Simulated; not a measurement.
# Phonon branches of Si

Si, hexagonal, space group P6/mmm (No. 191), with a = 2.608 Å and c = 2.472 Å. The phonons were computed with LDA from force constants that density-functional perturbation theory gave on 6 × 6 × 4 wavevectors (a plane-wave cutoff of 420 eV and 18 × 18 × 16 k-points), at the computed lattice constants. The density of states beside it is slightly smoothed.

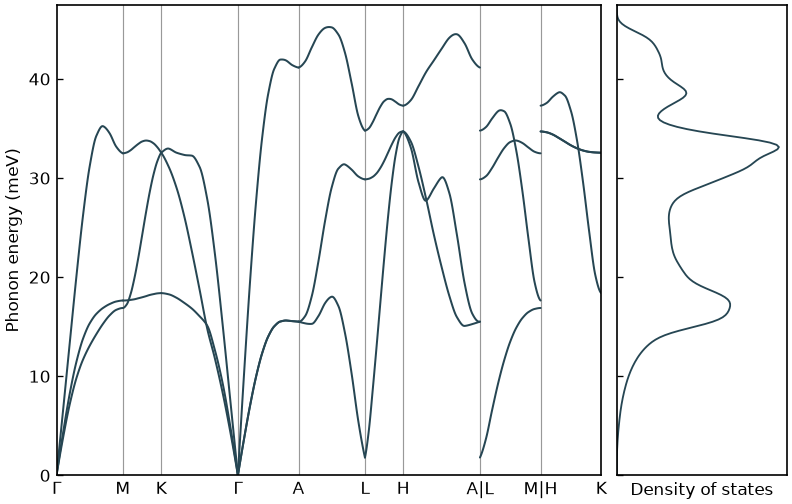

There is one atom in the primitive cell, so all three branches are acoustic. Along Γ–A, for example, the two lowest branches coincide: they are the transverse acoustic pair, which reaches 15.5 meV at A. At 300 K the thermal energy kT corresponds to 25.9 meV; the harmonic heat capacity then reaches 90 % of the classical 3R per mole of atoms. The zero-point energy comes to 41.2 meV per atom.

This is not the usual form of Si, which has the space group Fd3̄m.

The run (DFPT phonons, LDA, Si, 1 atom, k-mesh 18×18×16, cutoff 420 eV, q-mesh 6×6×4) took 88 s on 4 threads of Arm Neoverse V2, shared host.
